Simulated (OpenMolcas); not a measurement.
## Ni⁴⁺: multiconfigurational calculation

Ni⁴⁺. Computed at this level: state-averaged SS-CASPT2, IPEA shift 0.6, real shift 0.1 hartree, closed shells 3s 3p correlated, active space 6 electrons in the shell 3d, basis ANO-RCC-VDZP, X2C scalar Hamiltonian, spin-orbit coupling by RASSI with atomic mean-field integrals (OpenMolcas).

Input file:
```
&GATEWAY
Coord
1

Ni 0.0 0.0 0.0
Basis=ANO-RCC-VDZP
Group=XYZ
NoMove
AngMom=0.0 0.0 0.0
AMFI
RX2C
&SEWARD
&RASSCF
FileOrb=start.orb
Symmetry=1
Spin=5
nActEl=6 0 0
Inactive=3 6
Ras2=5 0
CIRoot=5 5 1
SDav=5
CIMx=300
Iter=120 100
PrWF=0.3
OrbListing=Nothing
MaxOrb=0
Atom
>>> COPY $Project.JobIph JOB001
&RASSCF
FileOrb=start.orb
Symmetry=1
Spin=3
nActEl=6 0 0
Inactive=3 6
Ras2=5 0
CIRoot=45 45 1
SDav=45
CIMx=300
Iter=120 100
PrWF=0.3
OrbListing=Nothing
MaxOrb=0
Atom
CIOnly
>>> COPY $Project.JobIph JOB002
&RASSCF
FileOrb=start.orb
Symmetry=1
Spin=1
nActEl=6 0 0
Inactive=3 6
Ras2=5 0
CIRoot=50 50 1
SDav=50
CIMx=300
Iter=120 100
PrWF=0.3
OrbListing=Nothing
MaxOrb=0
Atom
CIOnly
>>> COPY $Project.JobIph JOB003
&RASSI
NrOfJobIphs=3 5 45 35
1 2 3 4 5
1 2 3 4 5 6 7 8 9 10 11 12 13 14 15 16 17 18 19 20 21 22 23 24 25 26 27
28 29 30 31 32 33 34 35 36 37 38 39 40 41 42 43 44 45
1 2 3 4 5 6 7 8 9 10 11 12 13 14 15 16 17 18 19 20 21 22 23 24 25 26 27
28 29 30 31 32 33 34 35
IphNames
JOB001
JOB002
JOB003
EJob
SpinOrbit
DIPRint=1.0
SOCoupling=1000.0
Subsets=2
MEES
Property=10
'ANGMOM' 1 'ANGMOM' 2 'ANGMOM' 3 'MLTPL  1' 1 'MLTPL  1' 2 'MLTPL  1' 3
'AMFI' 1 'AMFI' 2 'AMFI' 3 'MLTPL  2' 6
SOProperty=3
'ANGMOM' 1 'ANGMOM' 2 'ANGMOM' 3
>>> COPY JOB001 $Project.JobIph
&CASPT2
Multistate=5 1 2 3 4 5
NoMult
Frozen=2 3
IPEA=0.6
Shift=0.1
MaxIter=60
WThr=0.0 0.3 0.05
PrWF=0.5
NoMix
>>> COPY JOB002 $Project.JobIph
&CASPT2
Multistate=45 1 2 3 4 5 6 7 8 9 10 11 12 13 14 15 16 17 18 19 20 21 22
23 24 25 26 27 28 29 30 31 32 33 34 35 36 37 38 39 40 41 42 43 44 45
NoMult
Frozen=2 3
IPEA=0.6
Shift=0.1
MaxIter=60
WThr=0.0 0.3 0.05
PrWF=0.5
NoMix
>>> COPY JOB003 $Project.JobIph
&CASPT2
Multistate=35 1 2 3 4 5 6 7 8 9 10 11 12 13 14 15 16 17 18 19 20 21 22
23 24 25 26 27 28 29 30 31 32 33 34 35
NoMult
Frozen=2 3
IPEA=0.6
Shift=0.1
MaxIter=60
WThr=0.0 0.3 0.05
PrWF=0.5
NoMix
```

The file start.orb holds starting orbitals from an earlier step. A driver script formed the levels outside the program, from RASSI's spin-orbit matrix and the CASPT2 energies (for multi-state variants, the effective Hamiltonian), averaged over the components of each term or state. The log and the time are those of the CASPT2 step.

Launched with:
```bash
OMP_NUM_THREADS=1 MOLCAS_MEM=2252 MOLCAS_PROJECT=a pymolcas a.inp > a.log  # once for each step of the input, in one work folder
```

Output (extracts):
```
--- CASPT2 ---
Orbital specifications:
      -----------------------

      Symmetry species                           1   2
                                                ag  au
      Frozen orbitals                            2   3
      Inactive orbitals                          1   3
      Active orbitals                            5   0
      Secondary orbitals                         7  13
      Deleted orbitals                           0   0
      Number of basis functions                 15  19
Type of calculation                        SS-CASPT2
      Fock operator                              state-specific
      IPEA shift                                 0.60
      Real shift                                 0.10
      Imaginary shift                            0.00
      The input orbitals will be transformed to quasi-canonical
Reference energy:       -1515.0277069640
      E2 (Non-variational):      -0.2822296962
      Shift correction:          -0.0032694834
      E2 (Variational):          -0.2854991796
      Total energy:           -1515.3132061436
      Residual norm:              0.0000002902
      Reference weight:           0.96834
      Contributions to the CASPT2 correlation energy
      Active & Virtual Only:         -0.0800208533
      One Inactive Excited:          -0.1405215580
      Two Inactive Excited:          -0.0616872848
Reference energy:       -1515.0277069640
      E2 (Non-variational):      -0.2822298618
      Shift correction:          -0.0032695645
      E2 (Variational):          -0.2854994263
      Total energy:           -1515.3132063903
      Residual norm:              0.0000002921
      Reference weight:           0.96834
      Contributions to the CASPT2 correlation energy
      Active & Virtual Only:         -0.0800216367
      One Inactive Excited:          -0.1405210301
      Two Inactive Excited:          -0.0616871950
::    CASPT2 Root  1     Total energy:  -1515.31320614
::    CASPT2 Root  2     Total energy:  -1515.31320639
::    CASPT2 Root  3     Total energy:  -1515.31320593
::    CASPT2 Root  4     Total energy:  -1515.31320617
::    CASPT2 Root  5     Total energy:  -1515.31320633
--- CASPT2 ---
Orbital specifications:
      -----------------------

      Symmetry species                           1   2
                                                ag  au
      Frozen orbitals                            2   3
      Inactive orbitals                          1   3
      Active orbitals                            5   0
      Secondary orbitals                         7  13
      Deleted orbitals                           0   0
      Number of basis functions                 15  19
Type of calculation                        SS-CASPT2
      Fock operator                              state-specific
      IPEA shift                                 0.60
      Real shift                                 0.10
      Imaginary shift                            0.00
      The input orbitals will be transformed to quasi-canonical
Reference energy:       -1514.8951162719
      E2 (Non-variational):      -0.2817040277
      Shift correction:          -0.0032090668
      E2 (Variational):          -0.2849130945
      Total energy:           -1515.1800293664
      Residual norm:              0.0000002051
      Reference weight:           0.96891
      Contributions to the CASPT2 correlation energy
      Active & Virtual Only:         -0.0765216404
      One Inactive Excited:          -0.1499741357
      Two Inactive Excited:          -0.0552082516
Reference energy:       -1514.8951162719
      E2 (Non-variational):      -0.2817524463
      Shift correction:          -0.0032114144
      E2 (Variational):          -0.2849638607
      Total energy:           -1515.1800801327
      Residual norm:              0.0000002022
      Reference weight:           0.96888
      Contributions to the CASPT2 correlation energy
      Active & Virtual Only:         -0.0765426257
      One Inactive Excited:          -0.1499811222
      Two Inactive Excited:          -0.0552286984
::    CASPT2 Root  1     Total energy:  -1515.18002937
::    CASPT2 Root  2     Total energy:  -1515.18008013
::    CASPT2 Root  3     Total energy:  -1515.18000253
::    CASPT2 Root  4     Total energy:  -1515.17994824
::    CASPT2 Root  5     Total energy:  -1515.17990660
::    CASPT2 Root  6     Total energy:  -1515.17994244
::    CASPT2 Root  7     Total energy:  -1515.17990603
::    CASPT2 Root  8     Total energy:  -1515.18002300
::    CASPT2 Root  9     Total energy:  -1515.17986864
::    CASPT2 Root 10     Total energy:  -1515.17994451
::    CASPT2 Root 11     Total energy:  -1515.17992700
::    CASPT2 Root 12     Total energy:  -1515.18459305
::    CASPT2 Root 13     Total energy:  -1515.18459425
::    CASPT2 Root 14     Total energy:  -1515.18459001
::    CASPT2 Root 15     Total energy:  -1515.17141459
::    CASPT2 Root 16     Total energy:  -1515.17162068
::    CASPT2 Root 17     Total energy:  -1515.17200556
::    CASPT2 Root 18     Total energy:  -1515.17138344
::    CASPT2 Root 19     Total energy:  -1515.17197664
::    CASPT2 Root 20     Total energy:  -1515.17157129
::    CASPT2 Root 21     Total energy:  -1515.17152775
::    CASPT2 Root 22     Total energy:  -1515.15073431
::    CASPT2 Root 23     Total energy:  -1515.15072124
::    CASPT2 Root 24     Total energy:  -1515.15076438
::    CASPT2 Root 25     Total energy:  -1515.15084783
::    CASPT2 Root 26     Total energy:  -1515.15075017
::    CASPT2 Root 27     Total energy:  -1515.15065993
::    CASPT2 Root 28     Total energy:  -1515.15074349
::    CASPT2 Root 29     Total energy:  -1515.15077416
::    CASPT2 Root 30     Total energy:  -1515.15070720
--- CASPT2 ---
Orbital specifications:
      -----------------------

      Symmetry species                           1   2
                                                ag  au
      Frozen orbitals                            2   3
      Inactive orbitals                          1   3
      Active orbitals                            5   0
      Secondary orbitals                         7  13
      Deleted orbitals                           0   0
      Number of basis functions                 15  19
Type of calculation                        SS-CASPT2
      Fock operator                              state-specific
      IPEA shift                                 0.60
      Real shift                                 0.10
      Imaginary shift                            0.00
      The input orbitals will be transformed to quasi-canonical
Reference energy:       -1514.8288209259
      E2 (Non-variational):      -0.2819524522
      Shift correction:          -0.0032166883
      E2 (Variational):          -0.2851691405
      Total energy:           -1515.1139900664
      Residual norm:              0.0000002529
      Reference weight:           0.96884
      Contributions to the CASPT2 correlation energy
      Active & Virtual Only:         -0.0753310992
      One Inactive Excited:          -0.1545064091
      Two Inactive Excited:          -0.0521149439
Reference energy:       -1514.8288209259
      E2 (Non-variational):      -0.2824672429
      Shift correction:          -0.0032303458
      E2 (Variational):          -0.2856975887
      Total energy:           -1515.1145185146
      Residual norm:              0.0000002488
      Reference weight:           0.96871
      Contributions to the CASPT2 correlation energy
      Active & Virtual Only:         -0.0754052199
      One Inactive Excited:          -0.1547756859
      Two Inactive Excited:          -0.0522863371
::    CASPT2 Root  1     Total energy:  -1515.11399007
::    CASPT2 Root  2     Total energy:  -1515.11451851
::    CASPT2 Root  3     Total energy:  -1515.11416627
::    CASPT2 Root  4     Total energy:  -1515.11395241
::    CASPT2 Root  5     Total energy:  -1515.11412989
::    CASPT2 Root  6     Total energy:  -1515.11418979
::    CASPT2 Root  7     Total energy:  -1515.11416519
::    CASPT2 Root  8     Total energy:  -1515.11442394
::    CASPT2 Root  9     Total energy:  -1515.11421134
::    CASPT2 Root 10     Total energy:  -1515.11399567
::    CASPT2 Root 11     Total energy:  -1515.11424943
::    CASPT2 Root 12     Total energy:  -1515.11394814
::    CASPT2 Root 13     Total energy:  -1515.11416797
::    CASPT2 Root 14     Total energy:  -1515.11096060
::    CASPT2 Root 15     Total energy:  -1515.11126276
::    CASPT2 Root 16     Total energy:  -1515.11108908
::    CASPT2 Root 17     Total energy:  -1515.11106589
::    CASPT2 Root 18     Total energy:  -1515.11145311
::    CASPT2 Root 19     Total energy:  -1515.11142834
::    CASPT2 Root 20     Total energy:  -1515.11100387
::    CASPT2 Root 21     Total energy:  -1515.11128293
::    CASPT2 Root 22     Total energy:  -1515.11137898
::    CASPT2 Root 23     Total energy:  -1515.08523071
::    CASPT2 Root 24     Total energy:  -1515.08067408
::    CASPT2 Root 25     Total energy:  -1515.08063535
::    CASPT2 Root 26     Total energy:  -1515.08066050
::    CASPT2 Root 27     Total energy:  -1515.08063997
::    CASPT2 Root 28     Total energy:  -1515.08072654
::    CASPT2 Root 29     Total energy:  -1515.03259244
::    CASPT2 Root 30     Total energy:  -1515.03250339
```

Spin-orbit levels, grouped by J and assigned:

```tsv
Configuration	Level	E (cm⁻¹)	LS purity (%)	Landé g
3d⁶	⁵D₄	0	100	1.500
3d⁶	⁵D₃	916	100	1.501
3d⁶	⁵D₂	1,539	100	1.501
3d⁶	⁵D₁	1,936	100	1.501
3d⁶	⁵D₀	2,130	100	–
3d⁶	³P₂	27,870	99	1.499
3d⁶	³H₆	29,700	99	1.166
3d⁶	³H₅	30,110	97	1.038
3d⁶	³H₄	30,340	87	0.847
3d⁶	³P₁	30,560	99	1.499
3d⁶	³F₄	31,530	87	1.199
3d⁶	³P₀	31,600	98	–
3d⁶	³F₃	31,960	96	1.073
3d⁶	³F₂	32,290	99	0.668
3d⁶	³G₅	36,280	97	1.195
3d⁶	³G₄	37,120	94	1.054
3d⁶	³G₃	37,420	96	0.761
3d⁶	¹I₆	44,730	99	1.001
3d⁶	³D₂	45,190	97	1.164
3d⁶	³D₁	45,220	100	0.502
3d⁶	³D₃	45,500	100	1.333
3d⁶	¹G₄	45,620	98	1.001
3d⁶	¹S₀	51,250	98	–
3d⁶	¹D₂	52,250	97	1.004
3d⁶	¹F₃	62,400	98	1.002
```

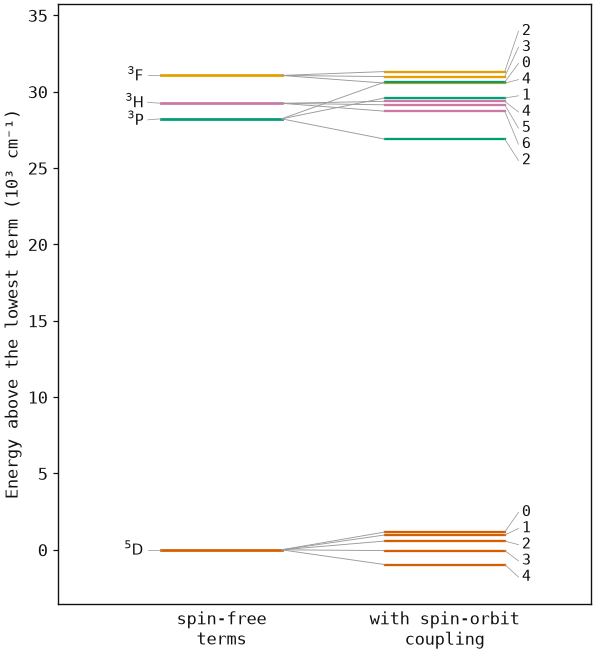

*Terms of Ni⁴⁺ without and with spin-orbit coupling; numbers at the right are J.*

⁵D (at 0) splits over 2,130 cm⁻¹ into J = 4, 3, 2, 1, 0 from the bottom up (inverted); ³P (at 28,200 cm⁻¹) splits over 3,740 cm⁻¹ into J = 2, 1, 0 from the bottom up (inverted); ³H (at 29,200 cm⁻¹) splits over 644 cm⁻¹ into J = 6, 5, 4 from the bottom up (inverted); ³F (at 31,100 cm⁻¹) splits over 757 cm⁻¹ into J = 4, 3, 2 from the bottom up (inverted). The ground level lies 966 cm⁻¹ below the lowest term.

Summary:

- outcome: converged; degenerate states are split by up to 263 cm⁻¹
- lowest level: 3d⁶ ⁵D₄
- first excited level: 3d⁶ ⁵D₃, 916 cm⁻¹ (measured: 890)
- energy of the lowest spin-free term: −1515.31321 hartree
- energy of the lowest spin-orbit level: −1515.31761 hartree
- CASPT2 correlation energy: −0.2855 hartree
- largest spread among components of a term: 263.1 cm⁻¹
- lowest reference weight: 0.963
- hardware: 1 thread of Arm Neoverse V1, 24 GiB of memory available, shared host
- wall time: 5.9 s

Notes:

The components of ¹F, which symmetry makes degenerate, are split by 263 cm⁻¹ in CASPT2, and those of 5 more by over 50 cm⁻¹. This is an artefact; the levels of such states rest on averages and are uncertain by about as much. To bear in mind: small basis contracted for the neutral atom, rough for a high charge.
